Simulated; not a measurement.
# Sr_i (6-fold void) in SrAl2S4 (Cccm), charge 0

How does the lattice of SrAl2S4 (Cccm) respond to Sr_i (6-fold void) at charge 0, and which states lie at the filling edge? The model is a cell of 56 host atoms with 1 Sr put in.

Program: an electronic-structure code. Level of theory: plane-wave PAW DFT, PBEsol and LDA; relaxation and single points of a defect supercell. Results are calculated unless marked as measured.

## (1) Starting point

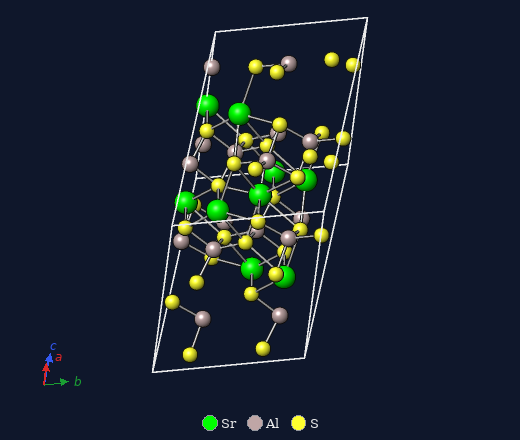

Start, viewed from a free direction; strontium green, aluminium light grey, sulfur yellow. Bonds to atoms that aren't drawn are left out.

The cell holds 57 atoms: 9 Sr, 16 Al and 32 S. Cell: a = 14.695 Å, b = 11.978 Å, c = 11.937 Å, α = 75.8°, β = 52.2°, γ = 52.0°. It derives from SrAl2S4 (space group Cccm). Nearest the centre at fractional (0.111, 0.111, 0.889): Sr57 at 0.00 Å, S30 at 2.94 Å, S27 at 2.94 Å, Sr3 at 2.97 Å, Sr2 at 2.97 Å, S46 at 3.04 Å, S45 at 3.04 Å, S44 at 3.21 Å.

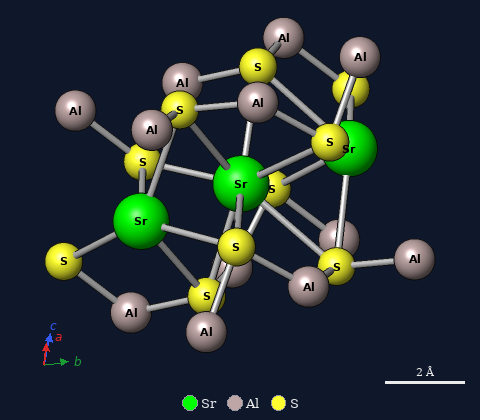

The atoms within 5 Å of the centre.

Known beforehand: the electronic dielectric constant, (5.15, 4.65, 4.64), and the static one, (9.32, 8.46, 7.92), from a response run on this crystal (DFPT, PBEsol) at that run's own cell.

The cell's shortest repeat is 11.8 Å.

## (2) Geometry, PBEsol

Random displacements of about 0.05 Å break the site symmetry at the start, so that the relaxation can reach a distorted minimum if there is one. Forces are taken at one point at (¼, ¼, ¼).

q0.relax/input.yaml

```yaml
crystal:
  lattice:
    - [0.0, 10.36681709, 10.41477452]
    - [5.91708563, 0.0, 10.41477452]
    - [5.91708563, 10.36681709, 0.0]
  atoms:
    - { symbol: Sr, position: [0.375, 0.875, 0.125] }
    - { symbol: Sr, position: [0.375, 0.875, 0.625] }
    - { symbol: Sr, position: [0.875, 0.375, 0.125] }
    - { symbol: Sr, position: [0.875, 0.375, 0.625] }
    - { symbol: Sr, position: [0.125, 0.625, 0.375] }
    - { symbol: Sr, position: [0.125, 0.625, 0.875] }
    - { symbol: Sr, position: [0.625, 0.125, 0.375] }
    - { symbol: Sr, position: [0.625, 0.125, 0.875] }
    - { symbol: Al, position: [0.11860939, 0.88139061, 0.11981368] }
    - { symbol: Al, position: [0.11860939, 0.88139061, 0.61981368] }
    - { symbol: Al, position: [0.61860939, 0.38139061, 0.11981368] }
    - { symbol: Al, position: [0.61860939, 0.38139061, 0.61981368] }
    - { symbol: Al, position: [0.38139061, 0.61860939, 0.38018632] }
    - { symbol: Al, position: [0.38139061, 0.61860939, 0.88018632] }
    - { symbol: Al, position: [0.88139061, 0.11860939, 0.38018632] }
    - { symbol: Al, position: [0.88139061, 0.11860939, 0.88018632] }
    - { symbol: Al, position: [0.36981368, 0.13018632, 0.36860939] }
    - { symbol: Al, position: [0.36981368, 0.13018632, 0.86860939] }
    - { symbol: Al, position: [0.86981368, 0.63018632, 0.36860939] }
    - { symbol: Al, position: [0.86981368, 0.63018632, 0.86860939] }
    - { symbol: Al, position: [0.13018632, 0.36981368, 0.13139061] }
    - { symbol: Al, position: [0.13018632, 0.36981368, 0.63139061] }
    - { symbol: Al, position: [0.63018632, 0.86981368, 0.13139061] }
    - { symbol: Al, position: [0.63018632, 0.86981368, 0.63139061] }
    - { symbol: S, position: [0.32363615, 0.67636385, 0.09106717] }
    - { symbol: S, position: [0.32363615, 0.67636385, 0.59106717] }
    - { symbol: S, position: [0.82363615, 0.17636385, 0.09106717] }
    - { symbol: S, position: [0.82363615, 0.17636385, 0.59106717] }
    - { symbol: S, position: [0.17636385, 0.82363615, 0.40893283] }
    - { symbol: S, position: [0.17636385, 0.82363615, 0.90893283] }
    - { symbol: S, position: [0.67636385, 0.32363615, 0.40893283] }
    - { symbol: S, position: [0.67636385, 0.32363615, 0.90893283] }
    - { symbol: S, position: [0.34106717, 0.15893283, 0.07363615] }
    - { symbol: S, position: [0.34106717, 0.15893283, 0.57363615] }
    - { symbol: S, position: [0.84106717, 0.65893283, 0.07363615] }
    - { symbol: S, position: [0.84106717, 0.65893283, 0.57363615] }
    - { symbol: S, position: [0.15893283, 0.34106717, 0.42636385] }
    - { symbol: S, position: [0.15893283, 0.34106717, 0.92636385] }
    - { symbol: S, position: [0.65893283, 0.84106717, 0.42636385] }
    - { symbol: S, position: [0.65893283, 0.84106717, 0.92636385] }
    - { symbol: S, position: [0.41743096, 0.91743096, 0.33256904] }
    - { symbol: S, position: [0.41743096, 0.91743096, 0.83256904] }
    - { symbol: S, position: [0.91743096, 0.41743096, 0.33256904] }
    - { symbol: S, position: [0.91743096, 0.41743096, 0.83256904] }
    - { symbol: S, position: [0.08256904, 0.08256904, 0.16743096] }
    - { symbol: S, position: [0.08256904, 0.08256904, 0.66743096] }
    - { symbol: S, position: [0.58256904, 0.58256904, 0.16743096] }
    - { symbol: S, position: [0.58256904, 0.58256904, 0.66743096] }
    - { symbol: S, position: [0.08256904, 0.58256904, 0.16743096] }
    - { symbol: S, position: [0.08256904, 0.58256904, 0.66743096] }
    - { symbol: S, position: [0.58256904, 0.08256904, 0.16743096] }
    - { symbol: S, position: [0.58256904, 0.08256904, 0.66743096] }
    - { symbol: S, position: [0.41743096, 0.41743096, 0.33256904] }
    - { symbol: S, position: [0.41743096, 0.41743096, 0.83256904] }
    - { symbol: S, position: [0.91743096, 0.91743096, 0.33256904] }
    - { symbol: S, position: [0.91743096, 0.91743096, 0.83256904] }
    - { symbol: Sr, position: [0.110877, 0.110877, 0.889123] }
  host:
    repeats: [1, 1, 1]
    atoms:
      - { symbol: Sr, position: [0.375, 0.875, 0.125] }
      - { symbol: Sr, position: [0.375, 0.875, 0.625] }
      # ... 54 more atoms of the perfect host
basis:
  ecutwfc: 420
  xc_grid: 2
hamiltonian:
  xc: pbesol
kpoints:
  mp_grid: { grid: [1, 1, 1], shift: [0.25, 0.25, 0.25] }
scf:
  occupations: { method: fixed }
  max_iter: 60
output:
  forces: true
  charged_corrections:
    epsilon: [5.15, 4.65, 4.64]
    static_epsilon: [9.32, 8.46, 7.92]
    defect_position: [0.110877, 0.110877, 0.889123]
relax:
  f_tol: 0.02
  max_steps: 80
  random_displacement: { amplitude: 0.05, seed: 4939 }
checkpoint:
  write: "../q0.relax.run"
  compress: false
  write_wavefunctions: true
  write_every: 100000
```

Launch:

```
dft run input.yaml --threads 4 --pin off --max-ram 7536MiB --backend cpu --events-out ev --progress --plain --runs-dir out
```

Numbers of over 12 decimals in the logs are rounded to 6 here.

The program printed:

```text
[... repeated set-up lines and file paths are left out, and long positions are rounded to six places ...]
Engine: dft, aarch64-unknown-linux-gnu
Pseudopotentials: kind: paw
Pseudopotential: Sr, paw, valence charge 10, recommended cutoff 420 eV (normal), Sr.paw
Pseudopotential: Al, paw, valence charge 3, recommended cutoff 420 eV (normal), Al.paw
Pseudopotential: S, paw, valence charge 6, recommended cutoff 420 eV (normal), S.paw
Functional definition: PBEsol
  exchange = pbesol_x
  correlation = pbesol_c
Crystal: 57 atoms, lattice volume = 1277.713 Å³
Basis set: ecut = 420 eV, 24919 PW (Γ), exchange–correlation on 200×162×160 points (8 copies of the dense FFT grid, shifted against one another)
Bands: 222, of which v1, the nominal top of the filled ones, is band 165 counted from 1 (164 counted from 0)
Symmetry: 1 space group operations
k-points: 1
Non-local potential: Sr, projectors of the file, l = 0: 3, l = 1: 2, l = 2: 2
Non-local potential: Al, projectors of the file, l = 0: 2, l = 1: 2, l = 2: 1
Non-local potential: S, projectors of the file, l = 0: 2, l = 1: 2, l = 2: 2
PAW form: soft (Blöchl's): semilocal exchange-correlation on the pseudo side does not see the compensation charge
PAW frozen core: Sr, regenerated for the run's functional, and the local potential with it (the file was generated under x = pbe(κ = 0.804, μ = 0.219515), c = pbe(β = 0.066725))
PAW frozen core: Al, regenerated for the run's functional, and the local potential with it (the file was generated under x = pbe(κ = 0.804, μ = 0.219515), c = pbe(β = 0.066725))
PAW frozen core: S, regenerated for the run's functional, and the local potential with it (the file was generated under x = pbe(κ = 0.804, μ = 0.219515), c = pbe(β = 0.066725))
PAW one-centre angular grid: Sr, 110 points (default); XC on 64 Gauss nodes
PAW one-centre angular grid: Al, 110 points (default); XC on 64 Gauss nodes
PAW one-centre angular grid: S, 110 points (default); XC on 64 Gauss nodes
Initial density: superposition of atomic densities (neutral atoms: chi_scale 0, normalization atom), corrected by the library's trained network
Initial wavefunctions: pseudopotential atomic-orbital guess
Functional: x = pbesol(κ = 0.804, μ = 0.123457), c = pbesol(β = 0.046)
SCF iter   1: F=—  HF=-68219.936498 eV  |F-HF|=—  |Δ(HF+E_count)|=         —  Δρ=1.01e-2  dr2=4.99e0  ethr=1.77e-3  ⟨swp⟩=8.0  Hψ=844  notcnv=0  defer=54
preconditioner: auto → Resta (q_TF=auto, 2.177 Å⁻¹)  ε∞=4.0  [insulator: Δε(μ)=0.748 eV  Ē_g=9.681 eV  n_scr=192 (ndim 8)  ℏωp=16.7 eV  f_vac=0.031  ε∞_Penn≈4.0]
SCF iter   2: F=—  HF=-68219.006865 eV  |F-HF|=—  |Δ(HF+E_count)|=   9.30e-1  Δρ=3.31e-3  dr2=2.75e-1  ethr=1.51e-3  ⟨swp⟩=5.0  Hψ=408  notcnv=0  defer=54
SCF iter   3: F=—  HF=-68218.956552 eV  |F-HF|=—  |Δ(HF+E_count)|=   5.03e-2  Δρ=1.39e-3  dr2=4.06e-2  ethr=8.32e-5  ⟨swp⟩=4.0  Hψ=394  notcnv=0  defer=55
SCF iter   4: F=—  HF=-68218.953601 eV  |F-HF|=—  |Δ(HF+E_count)|=   2.95e-3  Δρ=3.76e-4  dr2=4.01e-3  ethr=1.23e-5  ⟨swp⟩=4.0  Hψ=339  notcnv=0  defer=55
SCF iter   5: F=—  HF=-68218.955952 eV  |F-HF|=—  |Δ(HF+E_count)|=   2.35e-3  Δρ=1.13e-4  dr2=5.34e-4  ethr=1.21e-6  ⟨swp⟩=3.0  Hψ=381  notcnv=0  defer=55
SCF iter   6: F=—  HF=-68218.956303 eV  |F-HF|=—  |Δ(HF+E_count)|=   3.51e-4  Δρ=5.43e-5  dr2=1.20e-4  ethr=1.62e-7  ⟨swp⟩=4.0  Hψ=331  notcnv=0  defer=55
SCF iter   7: F=—  HF=-68218.956361 eV  |F-HF|=—  |Δ(HF+E_count)|=   5.85e-5  Δρ=1.63e-5  dr2=1.20e-5  ethr=3.63e-8  ⟨swp⟩=3.0  Hψ=330  notcnv=0  defer=55
SCF iter   8: F=-68218.956370 eV  HF=-68218.956370 eV  |F-HF|=2.50e-7  |Δ(HF+E_count)|=   8.97e-6  Δρ=6.39e-6  dr2=1.26e-6  ethr=3.03e-9  ⟨swp⟩=7.0  Hψ=712  notcnv=0
SCF 1 converged in 8 iterations: F = -68218.956370 eV  dr2 = 1.26e-6
  greatest PAW one-centre occupation: 0.986 electrons in one spin orbital (limit 2), on the Sr atom at site 56 (counted from 0), in its partial waves of l = 0
relax step   1: F+E_penalty+E_count = -68218.95637005 eV  Δ(F+E_penalty+E_count) = +0.000e0 eV  max|allowed force component| = 2.530e0 eV/Å  Δτ_max = 0.0000 Å  (8 SCF iters, dr2 threshold 1.00e-5 eV, accepted)
[... the SCF cycles and remarks between the steps are left out from here to the last step ...]
relax step   2: F+E_penalty+E_count = -68220.15925795 eV  Δ(F+E_penalty+E_count) = -1.203e0 eV  max|allowed force component| = 1.183e0 eV/Å  Δτ_max = 0.1979 Å  (5 SCF iters, dr2 threshold 1.00e-4 eV, accepted)
relax step   3: F+E_penalty+E_count = -68220.82534583 eV  Δ(F+E_penalty+E_count) = -6.661e-1 eV  max|allowed force component| = 4.376e-1 eV/Å  Δτ_max = 0.1967 Å  (6 SCF iters, dr2 threshold 8.75e-5 eV, accepted)
relax step   4: F+E_penalty+E_count = -68220.94619732 eV  Δ(F+E_penalty+E_count) = -1.209e-1 eV  max|allowed force component| = 2.427e-1 eV/Å  Δτ_max = 0.1633 Å  (6 SCF iters, dr2 threshold 2.62e-5 eV, accepted)
relax step   5: F+E_penalty+E_count = -68221.00159273 eV  Δ(F+E_penalty+E_count) = -5.540e-2 eV  max|allowed force component| = 6.131e-2 eV/Å  Δτ_max = 0.1120 Å  (6 SCF iters, dr2 threshold 8.05e-6 eV, accepted)
relax step   6: F+E_penalty+E_count = -68221.01014474 eV  Δ(F+E_penalty+E_count) = -8.552e-3 eV  max|allowed force component| = 2.174e-2 eV/Å  Δτ_max = 0.0287 Å  (7 SCF iters, accepted)
relax step   7: F+E_penalty+E_count = -68221.01014979 eV  Δ(F+E_penalty+E_count) = -5.053e-6 eV  max|allowed force component| = 2.314e-2 eV/Å  Δτ_max = 0.0238 Å  (7 SCF iters, accepted)
SCF iter   1: F=—  HF=-68221.010520 eV  |F-HF|=—  |Δ(HF+E_count)|=         —  Δρ=3.71e-4  dr2=1.57e-3  ethr=5.09e-6  ⟨swp⟩=6.0  Hψ=419  notcnv=0  defer=55
SCF iter   2: F=—  HF=-68221.010309 eV  |F-HF|=—  |Δ(HF+E_count)|=   2.10e-4  Δρ=2.05e-4  dr2=4.64e-4  ethr=4.75e-7  ⟨swp⟩=1.0  Hψ=230  notcnv=0  defer=55
SCF iter   3: F=—  HF=-68221.010239 eV  |F-HF|=—  |Δ(HF+E_count)|=   6.99e-5  Δρ=2.87e-5  dr2=1.46e-5  ethr=1.41e-7  ⟨swp⟩=2.0  Hψ=327  notcnv=0  defer=53
SCF iter   4: F=—  HF=-68221.011337 eV  |F-HF|=—  |Δ(HF+E_count)|=   1.10e-3  Δρ=8.16e-6  dr2=1.66e-6  ethr=4.42e-9  ⟨swp⟩=3.0  Hψ=329  notcnv=0  defer=50
SCF iter   5: F=—  HF=-68221.011337 eV  |F-HF|=—  |Δ(HF+E_count)|=   7.87e-8  Δρ=2.78e-6  dr2=2.97e-7  ethr=5.03e-10  ⟨swp⟩=2.0  Hψ=252  notcnv=0  defer=50
SCF iter   6: F=-68221.011337 eV  HF=-68221.011337 eV  |F-HF|=7.01e-9  |Δ(HF+E_count)|=   1.95e-8  Δρ=9.79e-7  dr2=3.61e-8  ethr=3.03e-11  ⟨swp⟩=6.0  Hψ=707  notcnv=0
SCF 8 converged in 6 iterations: F = -68221.011337 eV  dr2 = 3.61e-8
relax step   8: F+E_penalty+E_count = -68221.01133706 eV  Δ(F+E_penalty+E_count) = -1.187e-3 eV  max|allowed force component| = 4.380e-3 eV/Å  Δτ_max = 0.0142 Å  (6 SCF iters, accepted)
NSCF: frozen V_eff on 1 k-points
the band table was solved once a step of the walk had ended and its energy, with any forces and stress, was formed, with the checks that follow a solve (1215 applications of the Hamiltonian). They found nothing against the state; [...]
SCF converged after 6 iterations
Free energy (F): -68221.011337 eV
Harris-Foulkes:  -68221.011337 eV  (|F-HF|=7.01e-9)
Internal energy: -68221.011337 eV  (E = F + TS)
E sigma→0 (E₀):  -68221.011337 eV
Fermi energy:    8.354110 eV
--- Per-component energies (eV) ---
  E_band       = -990.410457
  E_kinetic    = 6036.393552
  E_local      = -10709.630899  (includes V_loc(G=0)·N_el)
  E_nonlocal   = 2905.641266
  E_hartree    = 3059.904052
  E_xc         = -5276.291006
  E_vxc        = -4748.987697  (∫ρ·V_xc dr)
  E_paw        = -49772.010468  (= ΣΔE_a)
  E_vpaw       = -593.632575  (= ΣTr[D̂ρ^β])
  E_aug_tail   = -0.000000  (compensation charges beyond the density's cutoff)
  E_ewald      = -14468.515561
  E_core_change = 3.497729  (= ΣΔE_core)
  E_smearing   = -0.000000  (= −TS)
  E_closure    = -0.000000  (closes the sum)
  Σ components = -68221.011337   (vs F -68221.011337, Δ=0.00e0)
--- Forces (eV/Å), atoms counted from 1 ---
  atom   1  Sr     0.00087706     0.00245575     0.00123619
  atom   2  Sr     0.00084324     0.00091513    -0.00151771
  atom   3  Sr    -0.00126665    -0.00125809     0.00006297
  [... 12 atoms left out ...]
  atom  16  Al    -0.00079647    -0.00072846     0.00166057
  [... 10 atoms left out ...]
  atom  27  S      0.00037975     0.00133184    -0.00043382
  [... 2 atoms left out ...]
  atom  30  S     -0.00102385    -0.00046677    -0.00093998
  [... 11 atoms left out ...]
  atom  42  S     -0.00290911     0.00026668     0.00324593
  [... 1 atom left out ...]
  atom  44  S      0.00154355    -0.00047030     0.00073303
  atom  45  S      0.00176802    -0.00145662    -0.00284030
  atom  46  S      0.00068422     0.00074271    -0.00179867
  [... 10 atoms left out ...]
  atom  57  Sr     0.00007694    -0.00056296    -0.00184301
  max |Σ_I F_I| component: 8.48e-6 eV/Å
--- Band table (eV) ---
  k-point 0: bands = ["-28.8143", "-28.7671", "-28.7216", "-28.7077", [... 214 left out ...] "10.9532", "11.0004", "11.0542", "11.0747"]
--- Relaxed structure (8 steps of the walk, 8 accepted, 0 SCFs on fresh bases) ---
  F+E_penalty+E_count = -68221.01133706 eV   max|allowed force component| = 4.380e-3 eV/Å
  atoms:
    - { symbol: Sr, position: [0.370233, 0.878468, 0.123166] }
    - { symbol: Sr, position: [0.426261, 0.824951, 0.574107] }
    - { symbol: Sr, position: [0.821532, 0.426639, 0.176185] }
    [... 12 atoms left out ...]
    - { symbol: Al, position: [0.874578, 0.119860, 0.882933] }
    [... 10 atoms left out ...]
    - { symbol: S, position: [0.821742, 0.186242, 0.088346] }
    [... 2 atoms left out ...]
    - { symbol: S, position: [0.183958, 0.824954, 0.905523] }
    [... 11 atoms left out ...]
    - { symbol: S, position: [0.417265, 0.922295, 0.825846] }
    [... 1 atom left out ...]
    - { symbol: S, position: [0.920119, 0.417293, 0.836072] }
    - { symbol: S, position: [0.075577, 0.083038, 0.167105] }
    - { symbol: S, position: [0.082767, 0.078069, 0.673344] }
    [... 10 atoms left out ...]
    - { symbol: Sr, position: [0.124217, 0.124122, 0.876868] }
```

Elapsed: 88 s, on 4 threads of Arm Neoverse V1, shared host; peak memory 1.9 GiB.

The steps of the relaxation:

```tsv
step	energy less that of the first step (eV)	largest force component (eV/Å)
1	0.0000	2.5298
2	-1.2029	1.1833
3	-1.8690	0.4376
4	-1.9898	0.2427
5	-2.0452	0.0613
6	-2.0538	0.0217
7	-2.0538	0.0231
8	-2.0550	0.0044
```

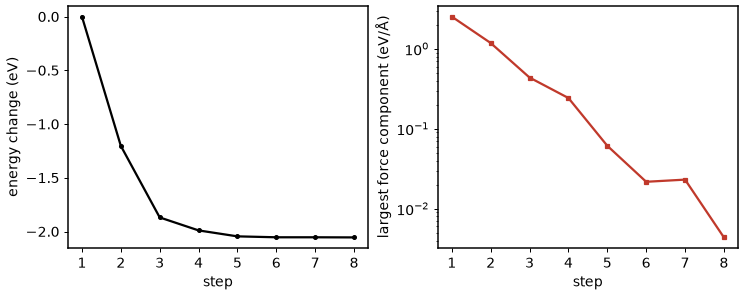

Energy and largest force along the relaxation.

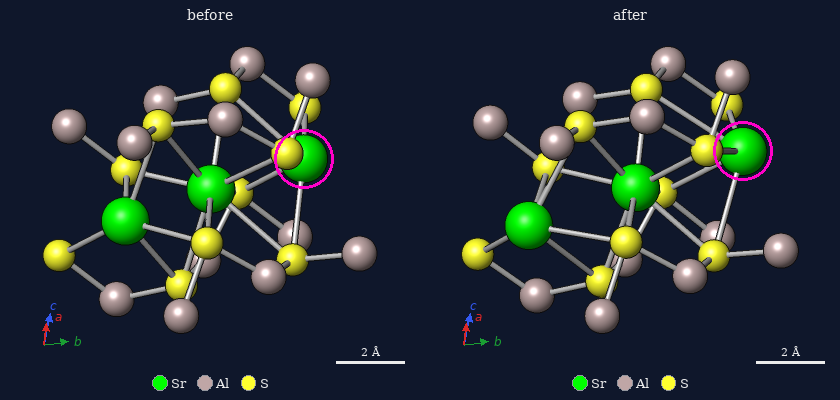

Before and after: the atoms that start within 5 Å of the centre. Sr3, which moves most, is ringed if it is among them.

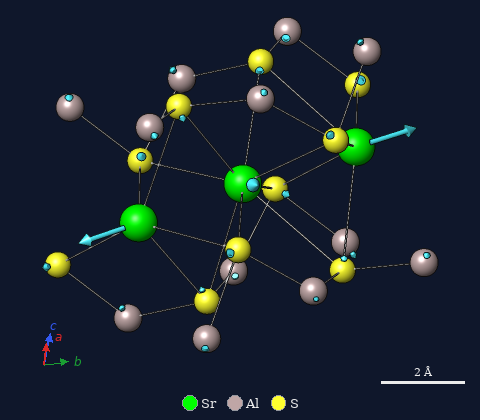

Displacements in the relaxation from the typed sites near the centre, exaggerated, the mean shift taken out; the longest in the cell stands for 0.61 Å.

The atoms that moved most (Å, from the sites as typed, ahead of the random displacement, the mean shift of all atoms taken out):

```tsv
atom	dx	dy	dz	length
Sr3	0.605	-0.021	-0.017	0.606
Sr2	-0.601	0.006	0.015	0.601
Sr57	0.002	0.014	0.279	0.279
S31	0.073	0.003	-0.103	0.126
S39	-0.065	0.010	0.101	0.120
S47	0.054	-0.100	-0.006	0.114
S34	-0.032	-0.027	-0.104	0.112
S26	-0.061	-0.005	-0.091	0.110
```

The largest force component ends at 0.0044 eV/Å, within the tolerance of 0.02 eV/Å. The energy fell by 2.05 eV, counted from the randomly displaced start.

Neighbours of Sr57 at the end:

```tsv
atom	distance (Å)
S45	3.053
S42	3.072
S46	3.076
S44	3.088
S30	3.102
S38	3.110
S27	3.127
S34	3.130
```

(Continued in part 2 of 2.)

[Logs are printed without paths, hosts, clocks, repeated set-up lines and the standing remarks that a program may print on its own settings, such as how far it seeks lower states.]

[Hosts, paths, dates, database ids (printed as entryN), source tags and the programs' standing remarks are cut or masked in the printed files.]

[A defect's name tells the site on which it was built; relaxed atoms can leave that site.]

[For some hosts the program warned that the k-mesh of the response run may be too coarse for force constants and the static dielectric constant; such warnings are not shown here.]
